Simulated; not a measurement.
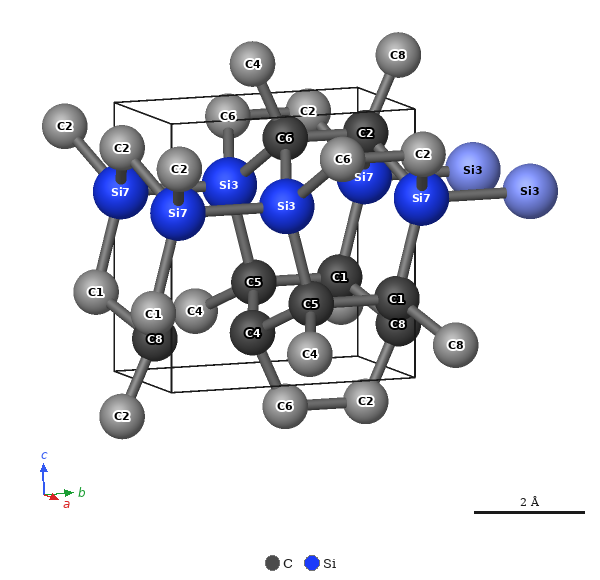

**Figure 1.** The input geometry (ball-and-stick view of the cell of the calculation, seen slightly off an axis; neighbours outside the cell are drawn fainter; atoms are numbered from 1 in the order of the input). Near neighbours in the crystal (not all of them lie inside the picture): C has 3 C at 1.67 to 1.70 Å and 1 Si at 1.90 Å; C has 2 C at 1.55 to 1.59 Å and 2 Si at 1.83 Å; Si has 3 C at 1.83 to 1.90 Å and 1 Si at 2.15 Å; C has 3 C at 1.55 to 1.67 Å.

## Single-point calculation of SiC₃

The run: single-point calculation of SiC₃ (8 atoms in the cell). Method and program: DFT, r2SCAN, plane waves, PAW, no spin polarisation.

The structure derives from a Materials Project entry. Figures and captions count atoms from 1; the log counts them from 0 in places.

**The program's output**
```
Warning: basis.ecutwfc = 420 eV is below the records' recommended 500 eV, and the density's cutoff is lower with it unless basis.ecutrho_ratio is high enough to keep the records' density cutoff: compare with a run at a higher cutoff
Engine: dft, x86_64-unknown-linux-gnu
Pseudopotentials: kind: paw
Pseudopotential: C, paw, valence charge 4, recommended cutoff 500 eV (meta_gga), C.paw
Pseudopotential: Si, paw, valence charge 4, recommended cutoff 500 eV (meta_gga), Si.paw
Functional definition: r2SCAN
  parameter k0 = 0.174
  parameter k1 = 0.065
  parameter a1 = 4.9479
  exchange = r2scan_x(k0 = k0, k1 = k1, a1 = a1)
  correlation = r2scan_c
Crystal: 8 atoms, lattice volume = 67.149 Å³
Basis set: ecut = 420 eV, 1337 PW (Γ), exchange–correlation on 80×144×144 points (64 copies of the dense FFT grid, shifted against one another)
Bands: 24, of which v1, the nominal top of the filled ones, is band 16 counted from 1 (15 counted from 0)
Symmetry: 4 space group operations
Space group: Pmm2 (ITA 25), of the structure as read, at distance tolerance 4.1e-5 Å
k-points: 288 of 1500 (time reversal used)
Non-local potential: C, projectors of the file, l = 0: 2, l = 1: 2, l = 2: 1
Non-local potential: Si, projectors of the file, l = 0: 2, l = 1: 2, l = 2: 2
PAW form: soft (Blöchl's): semilocal exchange-correlation on the pseudo side does not see the compensation charge
PAW frozen core: C, regenerated for the run's functional (the file was generated under x = pbe(κ = 0.804, μ = 0.2195149727645171), c = pbe(β = 0.06672455060314922))
PAW frozen core: Si, regenerated for the run's functional (the file was generated under x = pbe(κ = 0.804, μ = 0.2195149727645171), c = pbe(β = 0.06672455060314922))
PAW one-centre angular grid: C, 302 points (default); XC on 239 of its mesh's 2573 points in the sphere
PAW one-centre angular grid: Si, 302 points (default); XC on 160 Gauss nodes
Initial density: superposition of atomic densities (neutral atoms: chi_scale 0, normalization atom), corrected by the library's trained network
Initial wavefunctions: pseudopotential atomic-orbital guess
Functional: x = r2scan, c = r2scan; τ floored in thin density (d = 2e-4 eV/Å³)
SCF iter   1: F=—  HF=-2782.082491 eV  |F-HF|=—  |Δ(HF+E_count)|=         —  Δρ=1.49e-2  dr2=2.27e-1  dr2_τ=8.52e-1  ethr=1.77e-3  ⟨swp⟩=6.4  Hψ=37040  notcnv=0
SCF iter   2: F=—  HF=-2782.378151 eV  |F-HF|=—  |Δ(HF+E_count)|=   2.96e-1  Δρ=1.87e-2  dr2=6.53e-1  dr2_τ=1.96e-2  ethr=7.08e-4  ⟨swp⟩=3.0  Hψ=16523  notcnv=0  defer=762  recentre
SCF iter   3: F=—  HF=-2782.216123 eV  |F-HF|=—  |Δ(HF+E_count)|=   1.62e-1  Δρ=5.12e-3  dr2=2.26e-2  dr2_τ=3.34e-4  ethr=7.08e-4  ⟨swp⟩=3.5  Hψ=15288  notcnv=0  defer=762
SCF iter   4: F=—  HF=-2782.212752 eV  |F-HF|=—  |Δ(HF+E_count)|=   3.37e-3  Δρ=5.57e-4  dr2=2.68e-4  dr2_τ=1.83e-5  ethr=7.07e-5  ⟨swp⟩=2.4  Hψ=12656  notcnv=0  defer=539
automatic band count: iteration 4 solves 23 bands in place of 24: the levels show a gap, and the empty bands left out lie too high to hold charge; the band table lists the bands solved (type scf.n_extra_bands for more)
SCF iter   5: F=—  HF=-2782.212757 eV  |F-HF|=—  |Δ(HF+E_count)|=   5.26e-6  Δρ=1.66e-4  dr2=2.31e-5  dr2_τ=7.48e-7  ethr=8.38e-7  ⟨swp⟩=2.0  Hψ=11295  notcnv=0  defer=539
SCF iter   6: F=—  HF=-2782.212757 eV  |F-HF|=—  |Δ(HF+E_count)|=   2.36e-8  Δρ=7.57e-5  dr2=6.15e-6  dr2_τ=3.09e-7  ethr=7.20e-8  ⟨swp⟩=2.0  Hψ=9683  notcnv=0  defer=539
SCF iter   7: F=—  HF=-2782.212757 eV  |F-HF|=—  |Δ(HF+E_count)|=   5.42e-8  Δρ=3.41e-5  dr2=8.53e-7  dr2_τ=1.01e-7  ethr=1.92e-8  ⟨swp⟩=2.0  Hψ=9521  notcnv=0  defer=539
SCF iter   8: F=-2782.212758 eV  HF=-2782.212758 eV  |F-HF|=4.99e-8  |Δ(HF+E_count)|=   1.57e-7  Δρ=9.19e-6  dr2=4.44e-8  dr2_τ=4.96e-9  ethr=3.13e-10  ⟨swp⟩=8.5  Hψ=33215  notcnv=0
SCF 1 converged in 8 iterations: F = -2782.212758 eV  dr2 = 4.44e-8
  greatest PAW one-centre occupation: 0.672 electrons in one spin orbital (limit 2), on the Si atom at site 6 (counted from 0), in its partial waves of l = 0
```

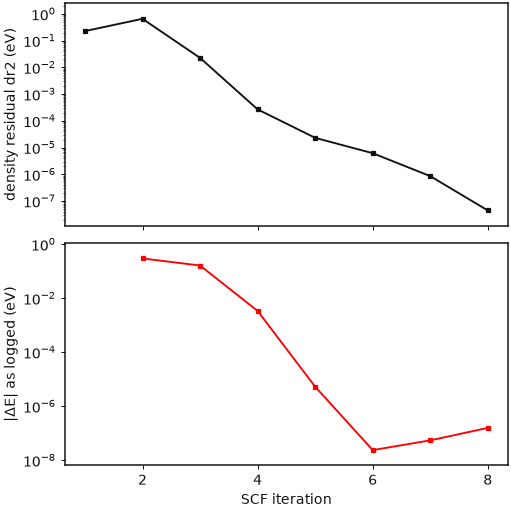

**Figure 2.** Convergence of the self-consistent field: density residual dr2 and size of the energy change against the SCF iteration. The residual comes down, with one marked jump up, by a factor of about 3, at step 2.

```
SCF converged after 8 iterations
Free energy (F): -2782.212758 eV
Harris-Foulkes:  -2782.212758 eV  (|F-HF|=4.99e-8)
Internal energy: -2782.212758 eV  (E = F + TS)
E sigma→0 (E₀):  -2782.212758 eV
Fermi energy:    12.223436 eV
--- Per-component energies (eV) ---
  E_band       = 87.580953
  E_kinetic    = 620.425730
  E_local      = -563.320650  (includes V_loc(G=0)·N_el)
  E_nonlocal   = 208.005786
  E_hartree    = 166.983132
  E_xc         = -388.819353
  E_vxc        = -494.166058  (∫ρ·V_xc dr)
  E_paw        = -1641.992824  (= ΣΔE_a)
  E_vpaw       = -42.266046  (= ΣTr[D̂ρ^β])
  E_aug_tail   = 0.000055  (compensation charges beyond the density's cutoff)
  E_vtau       = 24.937708  (kinetic-family band-sum trace: ∫τ·v_τ [+ j·A + Jᵃ·Aᵃ] dr)
  E_ewald      = -1183.193126
  E_core_change = -0.301508  (= ΣΔE_core)
  E_smearing   = -0.000000  (= −TS)
  E_closure    = -0.000000  (closes the sum)
  Σ components = -2782.212758   (vs F -2782.212758, Δ=0.00e0)
--- Forces (eV/Å), atoms counted from 1 ---
  atom   1  C      0.18352875    -0.10596037    -0.04101117
  atom   2  C     -0.24016683     0.13866038    -0.14329901
  atom   3  Si     0.13483002    -0.07784415     0.07416683
  atom   4  C     -0.07814798     0.04511876    -0.06171811
  atom   5  C      0.18352875    -0.10596037     0.04101117
  atom   6  C     -0.24016683     0.13866038     0.14329901
  atom   7  Si     0.13483002    -0.07784415    -0.07416683
  atom   8  C     -0.07814798     0.04511876     0.06171811
  max |Σ_I F_I| component: 8.79e-5 eV/Å
--- Stress (GPa, compression-positive) ---
       -3.597480       0.517955      -0.000000
        0.517955      -2.999397      -0.000000
       -0.000000      -0.000000      -1.211752
  P = ⅓ Tr σ = -2.6029 GPa (-26.029 kbar)
--- Band table (eV; the first three rows and the last of 288) ---
  k-point 0: bands = ["-8.7738", "-4.8859", "-4.5366", "-1.9873", "-0.3895", "-0.1489", "2.2722", "3.3571", "5.2346", "6.1731", "7.5134", "7.9742", "8.8172", "10.2810", "10.4575", "12.1045", "13.4482", "13.7754", "14.3181", "15.5986", "16.0162", "16.2614", "17.7286"]
  k-point 1: bands = ["-8.7353", "-4.8596", "-4.7799", "-1.7135", "-0.3722", "-0.3063", "2.5818", "3.1846", "5.2529", "6.3682", "7.5230", "7.6941", "8.7607", "10.2420", "10.2427", "12.0636", "13.5034", "13.7929", "14.5146", "15.5424", "16.1094", "16.3013", "17.7778"]
  k-point 2: bands = ["-8.6248", "-5.2914", "-4.7869", "-1.1743", "-0.8277", "-0.0041", "2.8033", "3.2948", "5.3028", "6.5473", "7.2706", "7.5486", "8.6147", "9.6636", "10.1090", "11.9584", "13.6063", "13.8356", "14.9683", "15.4565", "16.3543", "16.3960", "17.9237"]
  k-point 287: bands = ["-5.0760", "-3.8530", "-3.6638", "-1.3109", "-1.2733", "0.2071", "0.3708", "1.8571", "4.8335", "5.8407", "6.0546", "6.1525", "6.6244", "6.9636", "8.3870", "9.4816", "12.5140", "13.1867", "13.5657", "13.9666", "14.8437", "15.8386", "17.4738"]
```

This output came from the following input.

**Input file**
```yaml
crystal:
  lattice:
    - [-1.3986453227, -2.4225247607, 0.0]
    - [0.0, 0.0, -4.8175160225]
    - [4.3152738714, -2.4914245312, 0.0]
  atoms:
    - { symbol: C, position: [0.0, 0.9259399254, 0.298671516] }
    - { symbol: C, position: [0.5, 0.915078122, 0.8761554762] }
    - { symbol: Si, position: [0.0, 0.4732775994, 0.666973051] }
    - { symbol: C, position: [0.5, 0.4505033623, 0.1581999568] }
    - { symbol: C, position: [0.0, 0.5740600746, 0.298671516] }
    - { symbol: C, position: [0.5, 0.584921878, 0.8761554762] }
    - { symbol: Si, position: [0.0, 0.0267224006, 0.666973051] }
    - { symbol: C, position: [0.5, 0.0494966377, 0.1581999568] }
basis:
  ecutwfc: 420
kpoints:
  mp_grid: { grid: [15, 10, 10] }
hamiltonian:
  xc: r2scan
scf:
  occupations: { method: gaussian, width: 0.01 }
  mixing: { preconditioner: ldos }
output:
  forces: true
  eigenvalues: true
  stress: true
```

Launched with:
```bash
dft run input.yaml --threads 1 --pin off --max-ram 2560MiB --backend cpu --events-out ev --progress --plain --runs-dir out
```

**Results in brief**

| quantity | value |
| --- | --- |
| outcome | converged |
| space group (tolerance 0.01 Å) | Pmm2 (25) |
| electrons treated | 32 |
| free energy | −2782.2128 eV |
| Fermi energy | 12.223 eV |
| gap on the k-point mesh | 0.24 eV |
| pressure | −2.60 GPa |
| largest force (length of the vector) | 0.312 eV/Å |
| hardware | 1 thread of Intel Xeon @ 2.90GHz (Ice Lake), 192 GiB of memory available, shared host |
| wall time | 71 s |
| peak memory | 0.74 GiB |

Settings chosen away from the usual ones: scf.mixing.preconditioner set to ldos; kpoints.mp_grid.grid set to [15, 10, 10] (from [12, 8, 8]); hamiltonian.xc set to r2scan (from pbe). These settings are looser than, or depart from, a standard set-up, so the numbers are not reference values for this system. Warnings of the run: the cutoff is below the recommended one.
